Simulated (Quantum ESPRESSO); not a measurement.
# Bands by layer and vacuum level of the (001) face of hcp Mg (10-atom slab), part 2 of 3

Aim: the bands that angle-resolved photoemission would see on the (001) face of hcp Mg (10-atom slab), and the vacuum level.

From the literature, measured:
- Work function, clean Mg(0001) work function: 3.84 eV (clean Mg surface, quoted literature value; literature value quoted for comparison; surface orientation of the measured sample not stated explicitly). Quoted in “O adsorption and incipient oxidation of the Mg(0001) surface”, 2003, arxiv:cond-mat/0307038.
- Relaxation, expansion of first interlayer distance relative to bulk spacing: 1.7 % (clean Mg(0001), quoted literature value; literature value quoted for comparison; temperature not stated). Quoted in “O adsorption and incipient oxidation of the Mg(0001) surface”, 2003, arxiv:cond-mat/0307038.

Quantum ESPRESSO 7.5; DFT, PBEsol, plane waves, ultrasoft GBRV pseudopotentials, scalar-relativistic.

So far: Starting point; Relaxing the atoms.

**3. Self-consistent run**

The self-consistent run comes first.

Contents of scf.in:

```
&control
  calculation = 'scf'
  prefix = 'pes'
  outdir = './tmp'
  pseudo_dir = './pp'
  tprnfor = .true.
/
&system
  ibrav = 0
  nat = 10
  ntyp = 1
  ecutwfc = 40.0
  ecutrho = 200.0
  occupations = 'smearing'
  nbnd = 63
  smearing = 'fd'
  degauss = 0.00367
/
&electrons
  conv_thr = 6e-08
  mixing_beta = 0.3
  electron_maxstep = 120
  mixing_mode = 'local-TF'
/
ATOMIC_SPECIES
Mg 24.3050 mg_pbesol_v1.4.uspp.F.UPF
CELL_PARAMETERS angstrom
 3.208999910 0.000000000 0.000000000
 1.604499960 2.779074150 0.000000000
 0.000000000 0.000000000 37.451371560
ATOMIC_POSITIONS crystal
Mg 0.000000000 0.000000000 0.809679550
Mg 0.666666670 0.666666670 0.740005890
Mg 0.000000000 0.000000000 0.671950050
Mg 0.666666670 0.666666670 0.604363650
Mg 0.000000000 0.000000000 0.534787880
Mg 0.666666670 0.666666670 0.465212120
Mg 0.000000000 0.000000000 0.395636350
Mg 0.666666670 0.666666670 0.328049950
Mg 0.000000000 0.000000000 0.259994110
Mg 0.666666670 0.666666670 0.190320450
K_POINTS automatic
12 12 1 0 0 0
```

On the command line:

```bash
$ OMP_NUM_THREADS=1 mpirun -n 4 pw.x -nk 4 -in scf.in > scf.out
```

What it wrote:

```text
[banner, memory and clock lines left out]
Program PWSCF v.7.5 starts

          URL

     Message from routine setup:
     using ibrav=0 with symmetry is DISCOURAGED, use correct ibrav instead

     G-vector sticks info

     bravais-lattice index     =            0
     lattice parameter (alat)  =       6.0641  a.u.
     unit-cell volume          =    2253.8975 (a.u.)^3
     number of atoms/cell      =           10
     number of atomic types    =            1
     number of electrons       =       100.00
     number of Kohn-Sham states=           63
     kinetic-energy cutoff     =      40.0000  Ry
     charge density cutoff     =     200.0000  Ry
     scf convergence threshold =      6.0E-08
     mixing beta               =       0.3000
     number of iterations used =            8  local-TF  mixing
     Exchange-correlation= SLA  PW   PSX  PSC
                           (   1   4  10   8   0   0   0)

     celldm(1)=   6.064131  celldm(2)=   0.000000  celldm(3)=   0.000000
     celldm(4)=   0.000000  celldm(5)=   0.000000  celldm(6)=   0.000000

     crystal axes: (cart. coord. in units of alat)
               a(1) = (   1.000000   0.000000   0.000000 )
               a(2) = (   0.500000   0.866025   0.000000 )
               a(3) = (   0.000000   0.000000  11.670730 )

     reciprocal axes: (cart. coord. in units 2 pi/alat)
               b(1) = (  1.000000 -0.577351  0.000000 )
               b(2) = (  0.000000  1.154701  0.000000 )
               b(3) = (  0.000000  0.000000  0.085684 )

     PseudoPot. # 1 for Mg read from file:
     ./pp/mg_pbesol_v1.4.uspp.F.UPF
     Pseudo is Ultrasoft, Zval = 10.0
     Generated by new atomic code, or converted to UPF format
     Using radial grid of  821 points,  7 beta functions with:
                l(1) =   0
                l(2) =   0
                l(3) =   0
                l(4) =   1
                l(5) =   1
                l(6) =   2
                l(7) =   2
     Q(r) pseudized with  8 coefficients,  rinner =    1.200   1.200   1.200
                                                       1.200   1.200

     atomic species   valence    mass     pseudopotential
     Mg               10.00    24.30500     Mg( 1.00)

     12 Sym. Ops., with inversion, found ( 6 have fractional translation)

   Cartesian axes

     site n.     atom                  positions (alat units)
         1        Mg     tau(   1) = (   0.0000000   0.0000000   9.4495514  )
         2        Mg     tau(   2) = (   1.0000000   0.5773500   8.6364089  )
         3        Mg     tau(   3) = (   0.0000000   0.0000000   7.8421476  )
         4        Mg     tau(   4) = (   1.0000000   0.5773500   7.0533650  )
         5        Mg     tau(   5) = (   0.0000000   0.0000000   6.2413650  )
         6        Mg     tau(   6) = (   1.0000000   0.5773500   5.4293651  )
         7        Mg     tau(   7) = (   0.0000000   0.0000000   4.6173650  )
         8        Mg     tau(   8) = (   1.0000000   0.5773500   3.8285824  )
         9        Mg     tau(   9) = (   0.0000000   0.0000000   3.0343211  )
        10        Mg     tau(  10) = (   1.0000000   0.5773500   2.2211786  )

     number of k points=    19  Fermi-Dirac smearing, width (Ry)=  0.0037
                       cart. coord. in units 2pi/alat
        k(    1) = (   0.0000000   0.0000000   0.0000000), wk =   0.0138889
        k(    2) = (   0.0000000   0.0962251   0.0000000), wk =   0.0833333
        k(    3) = (   0.0000000   0.1924502   0.0000000), wk =   0.0833333
        k(    4) = (   0.0000000   0.2886753   0.0000000), wk =   0.0833333
        k(    5) = (   0.0000000   0.3849004   0.0000000), wk =   0.0833333
        k(    6) = (   0.0000000   0.4811254   0.0000000), wk =   0.0833333
        k(    7) = (   0.0000000  -0.5773505   0.0000000), wk =   0.0416667
        k(    8) = (   0.0833333   0.1443376   0.0000000), wk =   0.0833333
        k(    9) = (   0.0833333   0.2405627   0.0000000), wk =   0.1666667
        k(   10) = (   0.0833333   0.3367878   0.0000000), wk =   0.1666667
        k(   11) = (   0.0833333   0.4330129   0.0000000), wk =   0.1666667
        k(   12) = (   0.0833333  -0.6254631   0.0000000), wk =   0.1666667
        k(   13) = (   0.1666667   0.2886753   0.0000000), wk =   0.0833333
        k(   14) = (   0.1666667   0.3849004   0.0000000), wk =   0.1666667
        k(   15) = (   0.1666667  -0.6735756   0.0000000), wk =   0.1666667
        k(   16) = (   0.1666667  -0.5773505   0.0000000), wk =   0.0833333
        k(   17) = (   0.2500000  -0.7216882   0.0000000), wk =   0.0833333
        k(   18) = (   0.2500000  -0.6254631   0.0000000), wk =   0.1666667
        k(   19) = (   0.3333333  -0.5773505   0.0000000), wk =   0.0277778

     Dense  grid:   107941 G-vectors     FFT dimensions: (  27,  27, 320)

     Smooth grid:    76893 G-vectors     FFT dimensions: (  27,  27, 288)

     Initial potential from superposition of free atoms

     starting charge      96.9977, renormalised to     100.0000

     negative rho (up, down):  5.099E-04 0.000E+00
     Starting wfcs are   50 randomized atomic wfcs +   13 random wfcs

     per-process dynamical memory:   133.6 Mb

     Self-consistent Calculation

     iteration #  1     ecut=    40.00 Ry     beta= 0.30
     Davidson diagonalization with overlap
     ethr =  1.00E-02,  avg # of iterations =  7.9

     negative rho (up, down):  9.393E-04 0.000E+00

     total energy              =   -1251.62572304 Ry
     estimated scf accuracy    <       1.51334070 Ry

     iteration #  2     ecut=    40.00 Ry     beta= 0.30
     Davidson diagonalization with overlap
     ethr =  1.51E-03,  avg # of iterations =  1.0

     negative rho (up, down):  5.085E-03 0.000E+00

     total energy              =   -1251.00994701 Ry
     estimated scf accuracy    <       0.91888944 Ry

     iteration #  3     ecut=    40.00 Ry     beta= 0.30
     Davidson diagonalization with overlap
     ethr =  9.19E-04,  avg # of iterations =  2.0

     negative rho (up, down):  1.387E-02 0.000E+00

     total energy              =   -1251.11800691 Ry
     estimated scf accuracy    <       0.07740512 Ry

     iteration #  4     ecut=    40.00 Ry     beta= 0.30
     Davidson diagonalization with overlap
     ethr =  7.74E-05,  avg # of iterations =  4.4

     negative rho (up, down):  1.929E-02 0.000E+00

     total energy              =   -1251.11829310 Ry
     estimated scf accuracy    <       0.01451971 Ry

     iteration #  5     ecut=    40.00 Ry     beta= 0.30
     Davidson diagonalization with overlap
     ethr =  1.45E-05,  avg # of iterations =  5.4

[...]
Davidson diagonalization with overlap
     ethr =  1.71E-06,  avg # of iterations =  4.5

     negative rho (up, down):  5.486E-03 0.000E+00

     total energy              =   -1251.11846567 Ry
     estimated scf accuracy    <       0.00063615 Ry

     iteration #  8     ecut=    40.00 Ry     beta= 0.30
     Davidson diagonalization with overlap
     ethr =  6.36E-07,  avg # of iterations =  5.4

     negative rho (up, down):  2.371E-03 0.000E+00

     total energy              =   -1251.11858277 Ry
     estimated scf accuracy    <       0.00008587 Ry

     iteration #  9     ecut=    40.00 Ry     beta= 0.30
     Davidson diagonalization with overlap
     ethr =  8.59E-08,  avg # of iterations =  3.8

     negative rho (up, down):  4.240E-04 0.000E+00

     total energy              =   -1251.11849400 Ry
     estimated scf accuracy    <       0.00009083 Ry

     iteration # 10     ecut=    40.00 Ry     beta= 0.30
     Davidson diagonalization with overlap
     ethr =  8.59E-08,  avg # of iterations =  5.1

     negative rho (up, down):  4.747E-05 0.000E+00

     total energy              =   -1251.11852054 Ry
     estimated scf accuracy    <       0.00000441 Ry

     iteration # 11     ecut=    40.00 Ry     beta= 0.30
     Davidson diagonalization with overlap
     ethr =  4.41E-09,  avg # of iterations =  4.2

     negative rho (up, down):  2.350E-05 0.000E+00

     total energy              =   -1251.11851909 Ry
     estimated scf accuracy    <       0.00000277 Ry

     iteration # 12     ecut=    40.00 Ry     beta= 0.30
     Davidson diagonalization with overlap
     ethr =  2.77E-09,  avg # of iterations =  2.0

     negative rho (up, down):  2.733E-05 0.000E+00

     End of self-consistent calculation

          k = 0.0000 0.0000 0.0000 (  9479 PWs)   bands (ev):

   -73.3576 -73.3576 -73.1540 -73.1526 -73.1146 -73.1146 -73.0888 -73.0888
   -73.0743 -73.0743 -40.3391 -40.3391 -40.2928 -40.2928 -40.2928 -40.2927
   -40.1240 -40.1091 -40.1029 -40.1029 -40.1005 -40.1005 -40.0777 -40.0770
   -40.0641 -40.0641 -40.0641 -40.0641 -40.0589 -40.0589 -40.0354 -40.0354
   -40.0354 -40.0354 -40.0332 -40.0332 -40.0227 -40.0227 -40.0226 -40.0226
    -4.3000  -4.1617  -3.8696  -3.5200  -3.0881  -2.5253  -1.9005  -1.1810
    -0.3355   0.5804   1.2611   2.4413   3.4934   4.4780   5.3504   6.1632
     6.2935   7.5629   7.5827   9.2421   9.3148  11.2058  11.2155

          k = 0.0000 0.0962 0.0000 (  9567 PWs)   bands (ev):

   -73.3575 -73.3575 -73.1538 -73.1525 -73.1145 -73.1145 -73.0886 -73.0886
   -73.0741 -73.0741 -40.3389 -40.3389 -40.2943 -40.2943 -40.2931 -40.2931
   -40.1236 -40.1094 -40.1041 -40.1033 -40.1021 -40.1009 -40.0774 -40.0768
   -40.0656 -40.0656 -40.0644 -40.0644 -40.0587 -40.0586 -40.0373 -40.0373
   -40.0358 -40.0358 -40.0329 -40.0329 -40.0241 -40.0241 -40.0230 -40.0230
    -4.1641  -4.0261  -3.7344  -3.3852  -2.9539  -2.3918  -1.7678  -1.0492
    -0.2048   0.7109   1.3862   2.5681   3.6189   4.6026   5.4765   6.2890
     6.4223   7.6825   7.7044   9.3495   9.4223  11.1493  11.1743

          k = 0.0000 0.1925 0.0000 (  9581 PWs)   bands (ev):

   -73.3572 -73.3572 -73.1535 -73.1522 -73.1142 -73.1142 -73.0883 -73.0883
   -73.0738 -73.0738 -40.3384 -40.3384 -40.2984 -40.2984 -40.2942 -40.2942
[...]
6.8021   8.0112   8.0450   8.6610   8.7826   9.0227   9.2580

          k = 0.0000 0.2887 0.0000 (  9613 PWs)   bands (ev):

[...]
6.5259   6.7541   7.0205   7.0976   7.4503   7.5953   7.8543

          k = 0.0000 0.3849 0.0000 (  9628 PWs)   bands (ev):

[...]
5.1998   5.6638   5.7328   6.2943   6.5333   7.0784   7.4939

          k = 0.0000 0.4811 0.0000 (  9652 PWs)   bands (ev):

[...]
4.3730   4.4870   5.1257   5.6738   5.9231   6.7281   6.8694

          k = 0.0000-0.5774 0.0000 (  9648 PWs)   bands (ev):

[...]
4.2958   4.3616   5.1690   5.3032   5.6724   5.9225   7.0089

          k = 0.0833 0.1443 0.0000 (  9576 PWs)   bands (ev):

[...]
6.6775   7.9129   7.9405   9.5276   9.5919   9.8419   9.9405

          k = 0.0833 0.2406 0.0000 (  9599 PWs)   bands (ev):

[...]
7.1586   7.5547   7.6777   7.9472   8.1505   8.1874   8.4348

          k = 0.0833 0.3368 0.0000 (  9593 PWs)   bands (ev):

[...]
5.8549   6.2517   6.3606   6.7836   7.0347   7.4308   7.8490

          k = 0.0833 0.4330 0.0000 (  9628 PWs)   bands (ev):

[...]
4.8593   5.1910   5.4341   6.0849   6.1690   6.8433   7.0918

          k = 0.0833-0.6255 0.0000 (  9632 PWs)   bands (ev):

[...]
4.3717   4.6264   5.0701   5.2587   6.0179   6.3230   6.6701

          k = 0.1667 0.2887 0.0000 (  9600 PWs)   bands (ev):

[...]
6.6154   6.8693   6.9159   7.0895   7.1426   7.2160   7.4236

          k = 0.1667 0.3849 0.0000 (  9629 PWs)   bands (ev):

[...]
5.5310   5.6498   5.9825   6.1547   6.2074   6.3079   6.5428

          k = 0.1667-0.6736 0.0000 (  9659 PWs)   bands (ev):

[...]
4.7175   4.8187   5.3306   5.3810   5.5302   6.1038   6.3192

          k = 0.1667-0.5774 0.0000 (  9678 PWs)   bands (ev):

[...]
4.5491   4.6695   4.9934   5.5320   5.6692   5.8943   6.1183

          k = 0.2500-0.7217 0.0000 (  9684 PWs)   bands (ev):

[...]
4.5788   4.6396   4.7528   4.8997   4.9923   5.8097   5.9363

          k = 0.2500-0.6255 0.0000 (  9698 PWs)   bands (ev):

[...]
2.4700   2.5653   3.1650   3.3340   3.4906   3.5612   3.6172   3.7990
     4.1385   4.2104   4.6323   4.9235   5.0432   5.2968   5.4930

          k = 0.3333-0.5774 0.0000 (  9708 PWs)   bands (ev):

   -73.3557 -73.3557 -73.1513 -73.1513 -73.1126 -73.1126 -73.0867 -73.0867
   -73.0723 -73.0723 -40.3360 -40.3360 -40.3086 -40.3086 -40.3085 -40.3085
   -40.1205 -40.1205 -40.1200 -40.1155 -40.1101 -40.1101 -40.0802 -40.0802
   -40.0801 -40.0801 -40.0737 -40.0737 -40.0543 -40.0543 -40.0528 -40.0528
   -40.0518 -40.0518 -40.0381 -40.0381 -40.0364 -40.0364 -40.0336 -40.0336
     1.9668   1.9814   1.9814   2.0929   2.0970   2.0970   2.3414   2.3414
     2.3611   2.5906   2.5906   2.6802   2.9381   2.9381   3.0750   3.5970
     4.1738   4.2408   4.2408   4.6827   4.6827   4.8420   5.2964

     the Fermi energy is     2.5353 ev

!    total energy              =   -1251.11851972 Ry
     estimated scf accuracy    <       0.00000005 Ry
     smearing contrib. (-TS)   =      -0.00280611 Ry
     internal energy E=F+TS    =   -1251.11571360 Ry

     The total energy is F=E-TS. E is the sum of the following terms:
     one-electron contribution =   -5663.40575330 Ry
     hartree contribution      =    2797.82402672 Ry
     xc contribution           =    -165.80015388 Ry
     ewald contribution        =    1780.26616686 Ry

     convergence has been achieved in  12 iterations

     Forces acting on atoms (cartesian axes, Ry/au):

     atom    1 type  1   force =     0.00000000    0.00000000   -0.00081368
     atom    2 type  1   force =     0.00000000    0.00000000    0.00060901
     atom    3 type  1   force =     0.00000000    0.00000000    0.00089093
     atom    4 type  1   force =     0.00000000    0.00000000   -0.00441300
     atom    5 type  1   force =     0.00000000    0.00000000    0.00026421
     atom    6 type  1   force =     0.00000000    0.00000000   -0.00026421
     atom    7 type  1   force =     0.00000000    0.00000000    0.00441300
     atom    8 type  1   force =     0.00000000    0.00000000   -0.00089093
     atom    9 type  1   force =     0.00000000    0.00000000   -0.00060901
     atom   10 type  1   force =     0.00000000    0.00000000    0.00081368

     Total force =     0.006538     Total SCF correction =     0.000511

     XML data file, charge density, pseudopotentials, collected wavefunctions

                                        0.00s GPU  (     356 calls)
```

It took 2.1 min on 4 MPI ranks of Arm Neoverse V1, shared host; 8.5 min of CPU time.

This step gave:

```yaml
fermi_energy: 2.535 eV
```

**4. Planar potential and vacuum level**

pp.x writes the bare plus Hartree potential and average.x takes its planar mean, whose flat part in the vacuum is the vacuum level.

Contents of pp.in:

```
&inputpp
  prefix = 'pes'
  outdir = './tmp'
  filplot = 'v.dat'
  plot_num = 11
/
```

Contents of average.in:

```
1
v.dat
1.0
400
3
3.779
```

On the command line:

```bash
$ OMP_NUM_THREADS=1 pp.x -in pp.in > pp.out
$ OMP_NUM_THREADS=1 average.x < average.in > average.out
```

What it wrote:

```text
[banner, memory and clock lines left out]
Program POST-PROC v.7.5 starts

          URL

     ./tmp/pes.save/

     IMPORTANT: XC functional enforced from input :
     Exchange-correlation= PBESOL
                           (   1   4  10   8   0   0   0)
     Any further DFT definition will be discarded
     Please, verify this is what you really want

     G-vector sticks info

     negative rho (up, down):  2.733E-05 0.000E+00

     Calling punch_plot, plot_num =  11
     Writing data to file  v.dat
     Message from routine chdens:
     namelist plot not found or invalid, exiting
```

It took 2 s on 1 MPI rank.

This step gave:

- work function, upper face: 3.752 eV
- work function, lower face: 3.752 eV

The planar mean, electrostatic potential oscillates, so the rows of the table below give means over windows of 2.57 Å about each position, cut where the curve ends. Its maxima inside the range that stand out by 2 % of the span (Å: eV): 8.4: 1.04, 11.0: 0.886, 13.6: 0.822, 16.1: 1.07, 18.7: 1.06, 21.3: 1.07, 23.9: 0.822, 26.4: 0.886, 29.0: 1.04. Its minima: 7.1: -11.0, 9.7: -10.9, 12.3: -10.9, 14.8: -10.9, 17.4: -10.9, 20.0: -10.9, 22.7: -10.9, 25.2: -10.9, 27.7: -10.9, 30.3: -11.0.

From the Fermi level. The planar mean, electrostatic potential by z; means over each step:

```csv
z (Å),"planar mean, electrostatic potential (eV)"
1.28,3.75
3.85,3.68
6.42,-2.93
8.99,-3.70
11.56,-3.84
14.13,-3.90
16.70,-3.74
19.27,-3.73
21.84,-3.72
24.41,-3.89
26.98,-3.83
29.55,-3.73
32.12,2.07
34.69,3.75
37.26,3.75
```

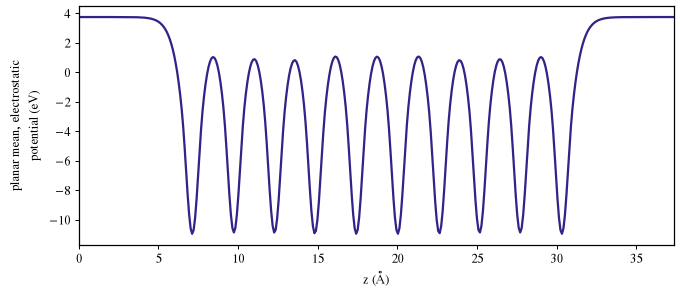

Planar mean, electrostatic potential against z.

(Part 2 of 3 ends here.)

[Logs are printed without paths, hosts, clocks, repeated set-up lines and the standing remarks that a program may print on its own settings, such as how far it seeks lower states.]

[Hosts, paths, dates, database ids (printed as entryN), source tags and the programs' standing remarks are cut or masked in the printed files.]

[Maps of the electrostatic potential energy from the unnamed code leave out the sawtooth potential of an applied field or a dipole correction, so their vacuum need not be flat; work functions include it.]
